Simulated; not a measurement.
# Al₂O₃: a line through a two-coordinate scan, part 2 of 2

Aim: follow the energy of Al₂O₃ (P-6m2, No. 187; 5 atoms in the cell) along one coordinate, lattice constant a (and b), with the other held at lattice constant c = 6.940 Å.

DFT LDA+D3(BJ), scalar-relativistic, plane waves, PAW.

## (6) Grid point (2.793 Å, 6.940 Å)

input.yaml

```yaml
crystal:
  lattice:
    - [2.7935, 0.0, 0.0]
    - [-1.39675, 2.4192419655, 0.0]
    - [0.0, 0.0, 6.9395197271]
  atoms:
    - { symbol: Al, position: [0.0, 0.0, 0.1965477898] }
    - { symbol: Al, position: [0.0, 0.0, 0.8034522102] }
    - { symbol: O, position: [0.3333333333, 0.6666666667, 0.2931655293] }
    - { symbol: O, position: [0.6666666667, 0.3333333333, 0.0] }
    - { symbol: O, position: [0.3333333333, 0.6666666667, 0.7068344707] }
basis:
  ecutwfc: 520.0
kpoints:
  mp_grid: { grid: [9, 9, 4] }
hamiltonian:
  xc: lda
  pseudopotentials: { kind: paw, paw: { folder: soft_1 } }
  dispersion: d3bj
scf:
  occupations: { method: gaussian, width: 0.05 }
output:
  forces: true
  stress: true
  eigenvalues: true
```

Run with:

```console
$ dft run input.yaml --threads 1 --pin off --max-ram 2048MiB --backend cpu --events-out ev --progress --plain --runs-dir out
```

Output:

```text
Warning: <dir> the record states the generating functional pbe (its physics header spells it `PBE`), which answers neither for hamiltonian.xc's functional nor for the lda family's — results may be inconsistent (PPs are generated against a specific XC)
Warning: <dir> the record states the generating functional pbe (its physics header spells it `PBE`), which answers neither for hamiltonian.xc's functional nor for the lda family's — results may be inconsistent (PPs are generated against a specific XC)
Warning: the engine holds no damping parameters fitted to this dispersion correction and functional, so the run takes those fitted to pbe (hamiltonian.dispersion, under Limitations)
Warning: RAYON_NUM_THREADS=1 ignored (pool sized by the plan → 1); use --threads N
Engine: dft, aarch64-unknown-linux-gnu
Pseudopotentials: kind: paw
Pseudopotential: Al, paw, valence charge 3, recommended cutoff 420 eV (normal), <dir>
Pseudopotential: O, paw, valence charge 6, recommended cutoff 420 eV (normal), <dir>
Functional definition: SPW92
  exchange = slater_x
  correlation = pw_c
Crystal: 5 atoms, lattice volume = 46.898 Å³
Basis set: ecut = 520 eV, 1249 PW (Γ)
Bands: 17, of which v1, the nominal top of the filled ones, is band 12 counted from 1 (11 counted from 0)
Symmetry: 12 space group operations
Space group: P-6m2 (ITA 187), of the structure as read, at distance tolerance 3.6e-5 Å
k-points: 36 of 324 (time reversal used)
Non-local potential: Al, projectors of the file, l = 0: 2, l = 1: 2, l = 2: 1
Non-local potential: O, projectors of the file, l = 0: 2, l = 1: 2, l = 2: 1
PAW form: soft (Blöchl's): semilocal exchange-correlation on the pseudo side does not see the compensation charge
PAW frozen core: Al, regenerated for the run's functional, and the local potential with it (the file was generated under x = pbe(κ = 0.804, μ = 0.2195149727645171), c = pbe(β = 0.06672455060314922))
PAW frozen core: O, regenerated for the run's functional, and the local potential with it (the file was generated under x = pbe(κ = 0.804, μ = 0.2195149727645171), c = pbe(β = 0.06672455060314922))
PAW one-centre angular grid: Al, 110 points (default); XC on 64 Gauss nodes
PAW one-centre angular grid: O, 110 points (default); XC on 64 Gauss nodes
Initial density: superposition of atomic densities (chi_scale 0.1, normalization cell, long waves kept (reshape's long-wave potential 0.19 eV rms))
Initial wavefunctions: pseudopotential atomic-orbital guess
Functional: x = slater, c = lda
SCF iter   1: F=—  HF=-2701.887449 eV  |F-HF|=—  |Δ(HF+E_count)|=         —  Δρ=1.24e-1  dr2=6.80e0  ethr=3.10e-3  ⟨swp⟩=6.4  Hψ=3683  notcnv=0
preconditioner: auto → none  [insulator: Δε(μ)=6.483 eV  Ē_g=17.952 eV  σ=0.050 eV  W_gap=1.00  n_scr=4 (ndim 8)  ℏωp=26.6 eV  f_vac=0.000  D(μ)=0.00/eV (n_scr^D=0)  ε∞_Penn≈3.2]
SCF iter   2: F=—  HF=-2699.727682 eV  |F-HF|=—  |Δ(HF+E_count)|=    2.16e0  Δρ=3.33e-2  dr2=3.13e-1  ethr=3.10e-3  ⟨swp⟩=3.0  Hψ=1585  notcnv=0  defer=36
SCF iter   3: F=—  HF=-2699.624584 eV  |F-HF|=—  |Δ(HF+E_count)|=   1.03e-1  Δρ=1.18e-2  dr2=3.89e-2  ethr=1.30e-3  ⟨swp⟩=2.1  Hψ=871  notcnv=0  defer=36
SCF iter   4: F=—  HF=-2699.613343 eV  |F-HF|=—  |Δ(HF+E_count)|=   1.12e-2  Δρ=1.09e-3  dr2=9.60e-4  ethr=1.62e-4  ⟨swp⟩=3.0  Hψ=1062  notcnv=0  defer=36
SCF iter   5: F=—  HF=-2699.613031 eV  |F-HF|=—  |Δ(HF+E_count)|=   3.12e-4  Δρ=4.07e-4  dr2=4.12e-5  ethr=4.00e-6  ⟨swp⟩=2.0  Hψ=897  notcnv=0
automatic band count: iteration 5 solves 16 bands in place of 17: the levels show a gap, and the empty bands left out lie too high to hold charge; the band table lists the bands solved (type scf.n_extra_bands for more)
SCF iter   6: F=—  HF=-2699.613023 eV  |F-HF|=—  |Δ(HF+E_count)|=   8.32e-6  Δρ=1.16e-4  dr2=2.34e-6  ethr=1.72e-7  ⟨swp⟩=2.0  Hψ=916  notcnv=0
SCF iter   7: F=-2699.613022 eV  HF=-2699.613022 eV  |F-HF|=3.38e-9  |Δ(HF+E_count)|=   3.94e-7  Δρ=1.66e-5  dr2=3.70e-8  ethr=4.17e-10  ⟨swp⟩=5.6  Hψ=3479  notcnv=0
SCF 1 converged in 7 iterations: F = -2699.613022 eV  dr2 = 3.70e-8
SCF converged after 7 iterations
Free energy (F): -2699.613022 eV
Harris-Foulkes:  -2699.613022 eV  (|F-HF|=3.38e-9)
Internal energy: -2699.613022 eV  (E = F + TS)
E sigma→0 (E₀):  -2699.613022 eV
Fermi energy:    8.556235 eV
--- Per-component energies (eV) ---
  E_band       = -14.292567
  E_kinetic    = 568.817372
  E_local      = -1222.775818  (includes V_loc(G=0)·N_el)
  E_nonlocal   = 185.411255
  E_hartree    = 468.525465
  E_xc         = -291.959679
  E_vxc        = -338.182750  (∫ρ·V_xc dr)
  E_paw        = -1348.896383  (= ΣΔE_a)
  E_vpaw       = -144.613492  (= ΣTr[D̂ρ^β])
  E_aug_tail   = 0.000655  (compensation charges beyond the density's cutoff)
  E_ewald      = -1058.061814
  E_disp       = -1.076273  (pairwise vdW)
  E_core_change = 0.402198  (= ΣΔE_core)
  E_smearing   = -0.000000  (= −TS)
  E_closure    = 0.000000  (closes the sum)
  Σ components = -2699.613022   (vs F -2699.613022, Δ=0.00e0)
--- Forces (eV/Å), atoms counted from 1 ---
  atom   1  Al    -0.00000000    -0.00000000    -0.24920589
  atom   2  Al    -0.00000000    -0.00000000     0.24920589
  atom   3  O     -0.00000000     0.00000000     0.26846128
  atom   4  O     -0.00000000    -0.00000000     0.00000000
  atom   5  O     -0.00000000     0.00000000    -0.26846128
  max |Σ_I F_I| component: 1.85e-16 eV/Å
--- Stress (GPa, compression-positive) ---
        7.145353       0.000000       0.000000
        0.000000       7.145353       0.000000
        0.000000       0.000000       1.259402
  P = ⅓ Tr σ = 5.1834 GPa (51.834 kbar)
--- Band table (eV; the first three rows and the last of 36) ---
  k-point 0: bands = ["-13.4329", "-12.0278", "-10.8585", "0.4085", "2.8698", "4.1164", "4.1164", "4.5031", "4.5031", "5.0954", "5.0954", "5.8891", "11.1032", "13.8486", "15.1694", "18.3957"]
  k-point 1: bands = ["-13.4144", "-12.0932", "-10.8023", "0.2229", "3.3447", "4.1309", "4.1309", "4.4777", "4.4777", "5.1064", "5.1064", "5.4820", "11.3770", "13.7818", "14.8989", "18.7586"]
  k-point 2: bands = ["-13.3948", "-12.1552", "-10.7504", "0.0682", "4.0575", "4.1475", "4.1475", "4.4509", "4.4509", "4.8154", "5.1168", "5.1168", "11.6829", "13.6552", "14.6774", "19.0897"]
  k-point 35: bands = ["-10.8493", "-10.6296", "-10.5835", "-0.1638", "0.1391", "1.1165", "1.4624", "1.6969", "2.7126", "4.0900", "4.1405", "5.9763", "15.5020", "16.0726", "16.8590", "17.9770"]
```

It took 7.4 s on 1 thread of Arm Neoverse N1, shared host; peak memory 0.31 GiB.

Energy on the map's scale: 4.2 meV/atom.

## (7) The run at (2.850 Å, 6.940 Å)

input.yaml, as its differences from that of step 6:

```diff
@@ -2,4 +2,4 @@
   lattice:
-    - [2.7935, 0.0, 0.0]
-    - [-1.39675, 2.4192419655, 0.0]
+    - [2.8499, 0.0, 0.0]
+    - [-1.42495, 2.4680857982, 0.0]
     - [0.0, 0.0, 6.9395197271]
```

Run with:

```console
$ dft run input.yaml --threads 1 --pin off --max-ram 2048MiB --backend cpu --events-out ev --progress --plain --runs-dir out
```

Output:

```text
[... 36 lines left out ...]
SCF 1 converged in 7 iterations: F = -2699.614071 eV  dr2 = 3.98e-8
SCF converged after 7 iterations
Free energy (F): -2699.614071 eV
Harris-Foulkes:  -2699.614071 eV  (|F-HF|=2.69e-9)
Internal energy: -2699.614071 eV  (E = F + TS)
E sigma→0 (E₀):  -2699.614071 eV
Fermi energy:    7.923603 eV
--- Per-component energies (eV) ---
  E_band       = -21.323488
  E_kinetic    = 564.281787
  E_local      = -1230.679166  (includes V_loc(G=0)·N_el)
  E_nonlocal   = 184.164986
  E_hartree    = 470.456068
  E_xc         = -290.694759
  E_vxc        = -336.634792  (∫ρ·V_xc dr)
  E_paw        = -1347.791167  (= ΣΔE_a)
  E_vpaw       = -143.368418  (= ΣTr[D̂ρ^β])
  E_aug_tail   = 0.000652  (compensation charges beyond the density's cutoff)
  E_ewald      = -1048.721879
  E_disp       = -1.032790  (pairwise vdW)
  E_core_change = 0.402198  (= ΣΔE_core)
  E_smearing   = -0.000000  (= −TS)
  E_closure    = 0.000000  (closes the sum)
  Σ components = -2699.614071   (vs F -2699.614071, Δ=0.00e0)
--- Forces (eV/Å), atoms counted from 1 ---
  atom   1  Al    -0.00000000    -0.00000000     0.21647083
  atom   2  Al    -0.00000000    -0.00000000    -0.21647083
  atom   3  O      0.00000000     0.00000000    -0.23859217
  atom   4  O     -0.00000000    -0.00000000     0.00000000
  atom   5  O      0.00000000     0.00000000     0.23859217
  max |Σ_I F_I| component: 2.96e-16 eV/Å
--- Stress (GPa, compression-positive) ---
       -6.494797      -0.000000       0.000000
       -0.000000      -6.494797       0.000000
        0.000000       0.000000      -1.105407
  P = ⅓ Tr σ = -4.6983 GPa (-46.983 kbar)
--- Band table (eV; the first three rows and the last of 36) ---
  k-point 0: bands = ["-13.5417", "-12.1595", "-11.0647", "0.2668", "2.6154", "3.6948", "3.6948", "4.0991", "4.0991", "4.6245", "4.6245", "5.5810", "10.1715", "12.9957", "14.2031", "17.8099"]
  k-point 1: bands = ["-13.5228", "-12.2270", "-11.0073", "0.0846", "3.0798", "3.7097", "3.7097", "4.0714", "4.0714", "4.6374", "4.6374", "5.1703", "10.4500", "12.9092", "13.9893", "18.1132"]
  k-point 2: bands = ["-13.5028", "-12.2907", "-10.9547", "-0.0668", "3.7267", "3.7267", "3.7818", "4.0424", "4.0424", "4.5033", "4.6494", "4.6494", "10.7556", "12.7605", "13.8199", "18.3684"]
  k-point 35: bands = ["-11.1689", "-10.9073", "-10.8554", "-0.4892", "-0.0609", "0.8732", "1.1360", "1.4839", "2.4372", "3.8215", "3.8277", "5.6412", "14.8345", "15.0180", "16.2738", "17.0456"]
```

It took 7.2 s on 1 thread of Arm Neoverse N1, shared host; peak memory 0.31 GiB.

Energy on the map's scale: 4.0 meV/atom.

## (8) The run at (2.878 Å, 6.940 Å)

input.yaml, as its differences from that of step 7:

```diff
@@ -2,4 +2,4 @@
   lattice:
-    - [2.8499, 0.0, 0.0]
-    - [-1.42495, 2.4680857982, 0.0]
+    - [2.8782, 0.0, 0.0]
+    - [-1.4391, 2.4925943172, 0.0]
     - [0.0, 0.0, 6.9395197271]
```

Run with:

```console
$ dft run input.yaml --threads 1 --pin off --max-ram 2048MiB --backend cpu --events-out ev --progress --plain --runs-dir out
```

Output:

```text
[... 36 lines left out ...]
SCF 1 converged in 7 iterations: F = -2699.556245 eV  dr2 = 3.92e-8
SCF converged after 7 iterations
Free energy (F): -2699.556245 eV
Harris-Foulkes:  -2699.556245 eV  (|F-HF|=1.21e-9)
Internal energy: -2699.556245 eV  (E = F + TS)
E sigma→0 (E₀):  -2699.556245 eV
Fermi energy:    7.619667 eV
--- Per-component energies (eV) ---
  E_band       = -24.675659
  E_kinetic    = 562.109714
  E_local      = -1234.755404  (includes V_loc(G=0)·N_el)
  E_nonlocal   = 183.591338
  E_hartree    = 471.515930
  E_xc         = -290.078151
  E_vxc        = -335.877671  (∫ρ·V_xc dr)
  E_paw        = -1347.266655  (= ΣΔE_a)
  E_vpaw       = -142.775178  (= ΣTr[D̂ρ^β])
  E_aug_tail   = 0.000640  (compensation charges beyond the density's cutoff)
  E_ewald      = -1044.063877
  E_disp       = -1.011977  (pairwise vdW)
  E_core_change = 0.402198  (= ΣΔE_core)
  E_smearing   = -0.000000  (= −TS)
  E_closure    = 0.000000  (closes the sum)
  Σ components = -2699.556245   (vs F -2699.556245, Δ=0.00e0)
--- Forces (eV/Å), atoms counted from 1 ---
  atom   1  Al    -0.00000000    -0.00000000     0.41706940
  atom   2  Al     0.00000000    -0.00000000    -0.41706940
  atom   3  O      0.00000000     0.00000000    -0.45905759
  atom   4  O      0.00000000    -0.00000000    -0.00000000
  atom   5  O     -0.00000000     0.00000000     0.45905759
  max |Σ_I F_I| component: 1.30e-16 eV/Å
--- Stress (GPa, compression-positive) ---
      -12.418934       0.000000      -0.000000
       -0.000000     -12.418934      -0.000000
       -0.000000      -0.000000      -2.073780
  P = ⅓ Tr σ = -8.9705 GPa (-89.705 kbar)
--- Band table (eV; the first three rows and the last of 36) ---
  k-point 0: bands = ["-13.5934", "-12.2231", "-11.1653", "0.1987", "2.4902", "3.4945", "3.4945", "3.9071", "3.9071", "4.4017", "4.4017", "5.4305", "9.7228", "12.5869", "13.7381", "17.5267"]
  k-point 1: bands = ["-13.5743", "-12.2917", "-11.1073", "0.0184", "2.9490", "3.5096", "3.5096", "3.8782", "3.8782", "4.4156", "4.4156", "5.0172", "10.0054", "12.4883", "13.5524", "17.7955"]
  k-point 2: bands = ["-13.5540", "-12.3562", "-11.0545", "-0.1310", "3.5269", "3.5269", "3.6442", "3.8482", "3.8482", "4.3505", "4.4285", "4.4285", "10.3126", "12.3270", "13.4087", "18.0100"]
  k-point 35: bands = ["-11.3198", "-11.0395", "-10.9847", "-0.6439", "-0.1546", "0.7579", "0.9810", "1.3818", "2.3068", "3.6692", "3.7011", "5.4797", "14.5108", "14.5116", "15.9852", "16.5903"]
```

It took 7.3 s on 1 thread of Arm Neoverse N1, shared host; peak memory 0.31 GiB.

Energy on the map's scale: 16 meV/atom.

## (9) The run at (2.906 Å, 6.940 Å)

input.yaml, as its differences from that of step 8:

```diff
@@ -2,4 +2,4 @@
   lattice:
-    - [2.8782, 0.0, 0.0]
-    - [-1.4391, 2.4925943172, 0.0]
+    - [2.9064, 0.0, 0.0]
+    - [-1.4532, 2.5170162335, 0.0]
     - [0.0, 0.0, 6.9395197271]
```

Run with:

```console
$ dft run input.yaml --threads 1 --pin off --max-ram 2048MiB --backend cpu --events-out ev --progress --plain --runs-dir out
```

Output:

```text
[... 36 lines left out ...]
SCF 1 converged in 7 iterations: F = -2699.463579 eV  dr2 = 3.93e-8
SCF converged after 7 iterations
Free energy (F): -2699.463579 eV
Harris-Foulkes:  -2699.463579 eV  (|F-HF|=3.63e-10)
Internal energy: -2699.463579 eV  (E = F + TS)
E sigma→0 (E₀):  -2699.463579 eV
Fermi energy:    7.324645 eV
--- Per-component energies (eV) ---
  E_band       = -27.907680
  E_kinetic    = 560.010521
  E_local      = -1238.881572  (includes V_loc(G=0)·N_el)
  E_nonlocal   = 183.052197
  E_hartree    = 472.625652
  E_xc         = -289.475300
  E_vxc        = -335.135786  (∫ρ·V_xc dr)
  E_paw        = -1346.762909  (= ΣΔE_a)
  E_vpaw       = -142.203953  (= ΣTr[D̂ρ^β])
  E_aug_tail   = 0.000636  (compensation charges beyond the density's cutoff)
  E_ewald      = -1039.443130
  E_disp       = -0.991872  (pairwise vdW)
  E_core_change = 0.402198  (= ΣΔE_core)
  E_smearing   = -0.000000  (= −TS)
  E_closure    = 0.000000  (closes the sum)
  Σ components = -2699.463579   (vs F -2699.463579, Δ=0.00e0)
--- Forces (eV/Å), atoms counted from 1 ---
  atom   1  Al    -0.00000000    -0.00000000     0.59702528
  atom   2  Al     0.00000000    -0.00000000    -0.59702528
  atom   3  O      0.00000000     0.00000000    -0.65824616
  atom   4  O      0.00000000    -0.00000000     0.00000000
  atom   5  O      0.00000000     0.00000000     0.65824616
  max |Σ_I F_I| component: 9.25e-17 eV/Å
--- Stress (GPa, compression-positive) ---
      -17.772878       0.000000       0.000000
        0.000000     -17.772878       0.000000
        0.000000       0.000000      -2.913088
  P = ⅓ Tr σ = -12.8196 GPa (-128.196 kbar)
--- Band table (eV; the first three rows and the last of 36) ---
  k-point 0: bands = ["-13.6431", "-12.2851", "-11.2638", "0.1328", "2.3670", "3.3020", "3.3020", "3.7226", "3.7226", "4.1879", "4.1879", "5.2832", "9.2879", "12.1918", "13.2876", "17.2515"]
  k-point 1: bands = ["-13.6239", "-12.3548", "-11.2053", "-0.0455", "2.8197", "3.3173", "3.3173", "3.6924", "3.6924", "4.2029", "4.2029", "4.8667", "9.5757", "12.0798", "13.1299", "17.4826"]
  k-point 2: bands = ["-13.6034", "-12.4201", "-11.1522", "-0.1929", "3.3348", "3.3348", "3.5074", "3.6613", "3.6613", "4.2006", "4.2167", "4.2167", "9.8854", "11.9052", "13.0115", "17.6558"]
  k-point 35: bands = ["-11.4643", "-11.1670", "-11.1093", "-0.7927", "-0.2440", "0.6474", "0.8319", "1.2831", "2.1816", "3.5223", "3.5780", "5.3229", "14.0192", "14.1970", "15.7007", "16.1449"]
```

Run time: 7.5 s. Hardware: 1 thread of Arm Neoverse N1, shared host; peak memory 0.31 GiB.

On the map this point reads 34 meV/atom.

## (10) Results

This closing draws on all 2 parts.

```
lattice constant a (and b) (Å)  step  energy (meV/atom)  slope (meV/atom per Å)  pressure (GPa)  band gap on the k-mesh (eV)  largest force on an atom (eV/Å)
                         2.737     3                 39                    −968            17.2                         5.72                             0.88
                         2.765     4                 17                    −622            10.9                         5.40                             0.56
                         2.793     6                4.2                    −299             5.2                         5.09                             0.27
                         2.822     –                  0                       0             0.0                         4.79                             0.01
                         2.850     7                4.0                     278            −4.7                         4.50                             0.24
                         2.878     8                 16                     536            −9.0                         4.21                             0.46
                         2.906     9                 34                     775           −12.8                         3.93                             0.66
```

Energies count from the relaxed crystal. Rows without a step come from runs not printed here or follow by symmetry. Slopes come from the forces (and the stress, where the cell changes), not from differences of energies.

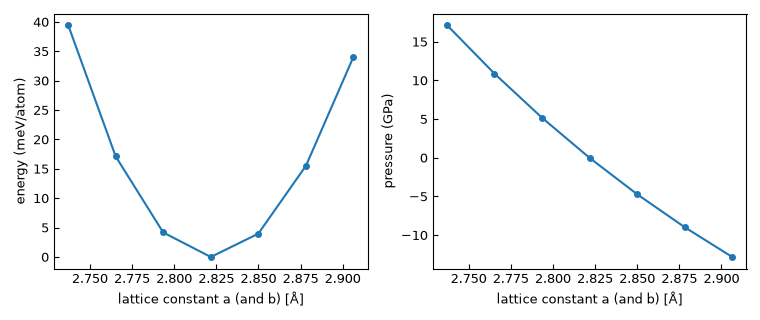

Energy and pressure along the line.

| run | outcome |
| --- | --- |
| step 5, run with occupations.width 0.005, ecutwfc left out (against step 4) | +2.9 meV/atom |

In words: The lowest point of the line is at 2.822 Å, 0 meV/atom from the zero. Energies and slopes round the minimum, fitted together, put the minimum at 2.8217 Å, with a curvature of about 10000 meV/atom per Å². The highest point computed, at 2.737 Å, lies 39 meV/atom above the lowest. This is one cut through a surface in two coordinates; it holds the lowest point sampled, which need not be a minimum.

These are semilocal Kohn-Sham gaps, which aren't the measured quantity. Such gaps usually fall short of the measured ones.
